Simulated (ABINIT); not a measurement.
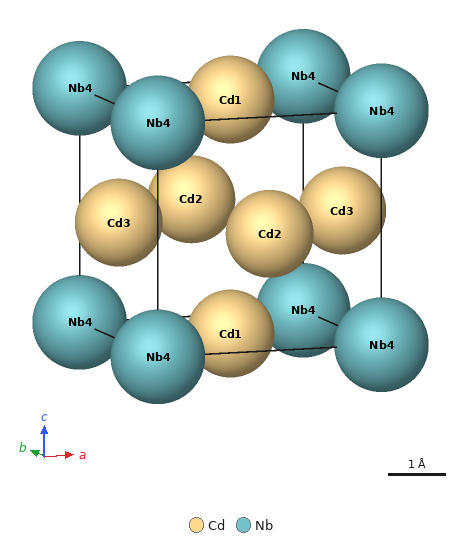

The input geometry (spheres-only view of the cell of the calculation, seen slightly off an axis; atoms are numbered from 1 in the order of the input). An atom can appear more than once, as a periodic image.

Run report: NbCd₃, geometry relaxation (part 1 of 3)

- system: NbCd₃ (Pm-3m, 4 atoms in the cell)
- method: Kohn-Sham DFT of a periodic cell, LDA, JTH PAW LDA v2.0, no spin polarisation (ABINIT 10.8.3)

The structure derives from an entry of the Crystallography Open Database.

The input:
```
# Pseudopotentials
pp_dirpath "./"
pseudos "Cd.LDA_PW-JTH.xml, Nb.LDA_PW-JTH.xml"

# Structure
acell 3*1.0 Angstrom
rprim
     4.2150000000     0.0000000000     0.0000000000
     0.0000000000     4.2150000000     0.0000000000
     0.0000000000     0.0000000000     4.2150000000
ntypat 2
znucl 48 41
natom 4
typat 1 1 1 2
chkprim 0
chksymtnons 0
tolsym 1.0e-6
xred
            1/2            1/2            0.0
            1/2            0.0            1/2
            0.0            1/2            1/2
            0.0            0.0            0.0

# Plane-wave basis
ecut 22.0
pawecutdg 44.0
ecutsm 0.5

# k points
kptopt 1
ngkpt 4 4 4
nshiftk 1
shiftk 0.0 0.0 0.0

# Exchange and correlation
ixc 7

# Bands and occupations
nband 30
occopt 3
tsmear 0.00183747

# SCF cycle
nstep 80
tolvrs 1.0e-10

# Output
iomode 3
prteig 0
prtebands 0
prtwf 0
prtden 0

# Relaxation
ionmov 2
optcell 2
ntime 50
tolmxf 2.0e-5
dilatmx 1.08
```

Machine: 1 thread of Intel Xeon @ 2.50GHz (Skylake/Cascade Lake), 96 GiB of memory available, shared host.

Launched with:
```bash
abinit run.abi > log 2>&1
```

Output:
```
.Version 10.8.3 of ABINIT
 Symmetries : space group Pm -3 m (#221); Bravais cP (primitive cubic)
================================================================================
 Values of the parameters that define the memory need of the present run
     intxc =       0    ionmov =       2      iscf =      17    lmnmax =      18
     lnmax =       6     mgfft =      40  mpssoang =       3    mqgrid =    3001
     natom =       4  nloc_mem =       2    nspden =       1   nspinor =       1
    nsppol =       1      nsym =      48    n1xccc =       1    ntypat =       2
    occopt =       3   xclevel =       1
       mpw =        3140          nfft =       64000          nkpt =          10
 PAW method is used; the additional fine FFT grid is defined by:
   mgfftf=        54    nfftf =    157464
================================================================================
================================================================================

--------------------------------------------------------------------------------
------------- Echo of variables that govern the present computation ------------
--------------------------------------------------------------------------------
 -outvars: echo values of preprocessed input variables --------
            acell      1.8897261259E+00  1.8897261259E+00  1.8897261259E+00 Bohr
              amu      1.12411000E+02  9.29063800E+01
          chkprim           0
      chksymtnons           0
          dilatmx      1.08000000E+00
             ecut      2.20000000E+01 Hartree
           ecutsm      5.00000000E-01 Hartree
           ionmov           2
              ixc           7
         kptrlatt        4    0    0      0    4    0      0    0    4
          kptrlen      3.18607825E+01
            natom           4
            nband          30
            ngfft          40      40      40
          ngfftdg          54      54      54
             nkpt          10
            nstep          80
             nsym          48
            ntime          50
           ntypat           2
           occopt           3
          optcell           2
        pawecutdg      4.40000000E+01 Hartree
           prtden           0
        prtebands           0
           prteig           0
            prtwf           0
            rprim      4.2150000000E+00  0.0000000000E+00  0.0000000000E+00
                       0.0000000000E+00  4.2150000000E+00  0.0000000000E+00
                       0.0000000000E+00  0.0000000000E+00  4.2150000000E+00
          spgroup         221
           tolmxf      2.00000000E-05
           tolsym      1.00000000E-06
           tolvrs      1.00000000E-10
           tsmear      1.83747000E-03 Hartree
            typat      1  1  1  2
           useylm           1
           xangst      2.1075000000E+00  2.1075000000E+00  0.0000000000E+00
                       2.1075000000E+00  0.0000000000E+00  2.1075000000E+00
                       0.0000000000E+00  2.1075000000E+00  2.1075000000E+00
                       0.0000000000E+00  0.0000000000E+00  0.0000000000E+00
            xcart      3.9825978104E+00  3.9825978104E+00  0.0000000000E+00
                       3.9825978104E+00  0.0000000000E+00  3.9825978104E+00
                       0.0000000000E+00  3.9825978104E+00  3.9825978104E+00
                       0.0000000000E+00  0.0000000000E+00  0.0000000000E+00
             xred      5.0000000000E-01  5.0000000000E-01  0.0000000000E+00
                       5.0000000000E-01  0.0000000000E+00  5.0000000000E-01
                       0.0000000000E+00  5.0000000000E-01  5.0000000000E-01
                       0.0000000000E+00  0.0000000000E+00  0.0000000000E+00
            znucl       48.00000   41.00000

================================================================================

 chkinp: Checking input parameters for consistency.

================================================================================
== DATASET  1 ==================================================================

--- !DatasetInfo
iteration_state: {dtset: 1, }
dimensions: {natom: 4, nkpt: 10, mband: 30, nsppol: 1, nspinor: 1, nspden: 1, mpw: 3140, }
cutoff_energies: {ecut:  22.0, pawecutdg:  44.0, }
electrons: {nelect:   4.90000000E+01, charge:   0.00000000E+00, occopt:   3.00000000E+00, tsmear:   1.83747000E-03, }
meta: {optdriver: 0, ionmov: 2, optcell: 2, iscf: 17, paral_kgb: 0, }
...

 Exchange-correlation functional for the present dataset will be:
  LDA: Perdew-Wang 92 LSD fit to Ceperley-Alder data - ixc=7
  J.P.Perdew and Y.Wang, PRB 45, 13244 (1992)

 Real(R)+Recip(G) space primitive vectors, cartesian coordinates (Bohr,Bohr^-1):
 R(1)=  7.9651956  0.0000000  0.0000000  G(1)=  0.1255462  0.0000000  0.0000000
 R(2)=  0.0000000  7.9651956  0.0000000  G(2)=  0.0000000  0.1255462  0.0000000
 R(3)=  0.0000000  0.0000000  7.9651956  G(3)=  0.0000000  0.0000000  0.1255462
 Unit cell volume ucvol=  5.0534659E+02 bohr^3
 Angles (23,13,12)=  9.00000000E+01  9.00000000E+01  9.00000000E+01 degrees

 Coarse grid specifications (used for wave-functions):

 getcut: wavevector=  0.0000  0.0000  0.0000  ngfft=  40  40  40
         ecut(hartree)=     25.661   => boxcut(ratio)=   2.20223

 getcut : COMMENT -
  Note that boxcut > 2.2 ; recall that boxcut=Gcut(box)/Gcut(sphere) = 2
  is sufficient for exact treatment of convolution.
  Such a large boxcut is a waste : you could raise ecut
  e.g. ecut=   31.112639 Hartrees makes boxcut=2

 Fine grid specifications (used for densities):

 getcut: wavevector=  0.0000  0.0000  0.0000  ngfft=  54  54  54
         ecut(hartree)=     51.322   => boxcut(ratio)=   2.10224

--- Pseudopotential description ------------------------------------------------
- pspini: atom type   1  psp file is ./Cd.LDA_PW-JTH.xml
 Pseudopotential format is: paw10
 basis_size (lnmax)=  6 (lmn_size= 18), orbitals=   0   0   1   1   2   2
 Spheres core radius: rc_sph= 2.50233826
 Shapefunction is BESSEL type: shapef(r,l)=aa(1,l)*jl(q(1,l)*r)+aa(2,l)*jl(q(2,l)*r)
 Radius for shape functions =  2.31074885
 Compensation charge density is not taken into account in XC energy/potential

- pspini: atom type   2  psp file is ./Nb.LDA_PW-JTH.xml
 Pseudopotential format is: paw10
 basis_size (lnmax)=  6 (lmn_size= 18), orbitals=   0   0   1   1   2   2
 Spheres core radius: rc_sph= 2.22094190
 Shapefunction is BESSEL type: shapef(r,l)=aa(1,l)*jl(q(1,l)*r)+aa(2,l)*jl(q(2,l)*r)
 Radius for shape functions =  1.90969629
 Compensation charge density is not taken into account in XC energy/potential

   4.40659830E+03                                ecore*ucvol(ha*bohr**3)
--------------------------------------------------------------------------------

================================================================================

=== [ionmov= 2] Broyden-Fletcher-Goldfarb-Shanno method (forces)
================================================================================

--- Iteration: ( 1/50) Internal Cycle: (1/1)
--------------------------------------------------------------------------------

---SELF-CONSISTENT-FIELD CONVERGENCE--------------------------------------------

--- !BeginCycle
iteration_state: {dtset: 1, itime: 1, icycle: 1, }
solver: {iscf: 17, nstep: 80, nline: 4, wfoptalg: 10, }
tolerances: {tolvrs: 1.00E-10, }
...

     iter   Etot(hartree)      deltaE(h)  residm     nres2
 ETOT  1  -200.31931659088    -2.003E+02 3.168E-01 1.569E+01
 ETOT  2  -200.75296300240    -4.336E-01 4.596E-02 3.142E+00
 ETOT  3  -200.75025069300     2.712E-03 7.389E-03 5.018E-01
 ETOT  4  -200.75235954950    -2.109E-03 5.002E-03 1.537E-01
 ETOT  5  -200.75340548032    -1.046E-03 8.098E-03 5.078E-02
 ETOT  6  -200.75378553004    -3.800E-04 5.529E-03 6.597E-03
 ETOT  7  -200.75399799951    -2.125E-04 3.323E-03 2.642E-03
 ETOT  8  -200.75410552101    -1.075E-04 1.340E-03 6.217E-04
 ETOT  9  -200.75416244614    -5.693E-05 7.223E-04 1.557E-03
 ETOT 10  -200.75418969523    -2.725E-05 6.470E-04 2.618E-05
 ETOT 11  -200.75420563928    -1.594E-05 4.117E-04 3.356E-04
 ETOT 12  -200.75421429307    -8.654E-06 2.226E-04 2.449E-05
 ETOT 13  -200.75421920738    -4.914E-06 1.868E-04 1.194E-04
 ETOT 14  -200.75422190428    -2.697E-06 1.225E-04 2.455E-06
 ETOT 15  -200.75422366191    -1.758E-06 8.892E-05 3.663E-05
 ETOT 16  -200.75422461428    -9.524E-07 6.134E-05 5.534E-07
 ETOT 17  -200.75422520892    -5.946E-07 4.799E-05 1.159E-05
 ETOT 18  -200.75422555358    -3.447E-07 3.236E-05 9.293E-07
 ETOT 19  -200.75422575974    -2.062E-07 2.791E-05 3.740E-06
 ETOT 20  -200.75422588495    -1.252E-07 1.957E-05 4.281E-07
 ETOT 21  -200.75422596030    -7.535E-08 1.823E-05 1.571E-06
 ETOT 22  -200.75422600622    -4.592E-08 1.225E-05 2.580E-07
 ETOT 23  -200.75422603405    -2.783E-08 1.194E-05 1.013E-06
 ETOT 24  -200.75422605073    -1.668E-08 7.668E-06 2.865E-07
 ETOT 25  -200.75422606135    -1.062E-08 7.830E-06 8.330E-07
 ETOT 26  -200.75422606779    -6.439E-09 4.800E-06 4.660E-07
 ETOT 27  -200.75422607198    -4.190E-09 5.137E-06 8.670E-07
 ETOT 28  -200.75422607477    -2.792E-09 3.006E-06 7.304E-07
 ETOT 29  -200.75422607546    -6.875E-10 3.370E-06 6.081E-07
 ETOT 30  -200.75422607655    -1.089E-09 1.882E-06 5.535E-07
 ETOT 31  -200.75422607556     9.907E-10 2.206E-06 9.543E-08
 ETOT 32  -200.75422607595    -3.884E-10 1.486E-06 5.032E-08
 ETOT 33  -200.75422607617    -2.210E-10 1.448E-06 6.620E-08
 ETOT 34  -200.75422607635    -1.814E-10 1.222E-06 7.156E-08
 ETOT 35  -200.75422607635    -2.558E-13 9.495E-07 5.442E-08
 ETOT 36  -200.75422607629     6.426E-11 1.012E-06 1.284E-08
 ETOT 37  -200.75422607631    -2.359E-11 6.825E-07 1.225E-08
 ETOT 38  -200.75422607629     1.396E-11 8.412E-07 1.068E-10
 ETOT 39  -200.75422607631    -1.040E-11 5.693E-07 1.336E-10
 ETOT 40  -200.75422607631    -6.253E-12 7.010E-07 2.822E-12

 At SCF step   40       nres2   =  2.82E-12 < tolvrs=  1.00E-10 =>converged.

 Cartesian components of stress tensor (hartree/bohr^3)
  sigma(1 1)=  8.85112147E-05  sigma(3 2)=  0.00000000E+00
  sigma(2 2)=  8.85112147E-05  sigma(3 1)=  0.00000000E+00
  sigma(3 3)=  8.85112147E-05  sigma(2 1)=  0.00000000E+00

--- !ResultsGS
iteration_state: {dtset: 1, itime: 1, icycle: 1, }
comment   : Summary of ground state results
lattice_vectors:
- [  7.9651956,   0.0000000,   0.0000000, ]
- [  0.0000000,   7.9651956,   0.0000000, ]
- [  0.0000000,   0.0000000,   7.9651956, ]
lattice_lengths: [   7.96520,    7.96520,    7.96520, ]
lattice_angles: [ 90.000,  90.000,  90.000, ] # degrees, (23, 13, 12)
lattice_volume:   5.0534659E+02
convergence: {deltae: -6.253E-12, res2:  2.822E-12, residm:  7.010E-07, diffor: null, }
etotal    :  -2.00754226E+02
entropy   :   0.00000000E+00
fermie    :   3.62795254E-01
cartesian_stress_tensor: # hartree/bohr^3
- [  8.85112147E-05,   0.00000000E+00,   0.00000000E+00, ]
- [  0.00000000E+00,   8.85112147E-05,   0.00000000E+00, ]
- [  0.00000000E+00,   0.00000000E+00,   8.85112147E-05, ]
pressure_GPa:  -2.6041E+00
xred      :
- [  5.0000E-01,   5.0000E-01,   0.0000E+00, Cd]
- [  5.0000E-01,   0.0000E+00,   5.0000E-01, Cd]
- [  0.0000E+00,   5.0000E-01,   5.0000E-01, Cd]
- [  0.0000E+00,   0.0000E+00,   0.0000E+00, Nb]
cartesian_forces: # hartree/bohr
- [ -0.00000000E+00,  -0.00000000E+00,  -0.00000000E+00, ]
- [ -0.00000000E+00,  -0.00000000E+00,  -0.00000000E+00, ]
- [ -0.00000000E+00,  -0.00000000E+00,  -0.00000000E+00, ]
- [ -0.00000000E+00,  -0.00000000E+00,  -0.00000000E+00, ]
force_length_stats: {min:   0.00000000E+00, max:   0.00000000E+00, mean:   0.00000000E+00, }
...

 Integrated electronic density in atomic spheres:
 ------------------------------------------------
 Atom  Sphere_radius  Integrated_density
    1        2.50234         10.61094579
    2        2.50234         10.61094579
    3        2.50234         10.61094579
    4        2.22094         10.07099086

---OUTPUT-----------------------------------------------------------------------
```

Run time: the LDA cell relaxation behind this (4 atoms in its input) took 5.2 min of wall time on one thread of Intel Xeon Platinum 8259CL (Skylake/Cascade Lake). The machine was shared, so the time is rough.
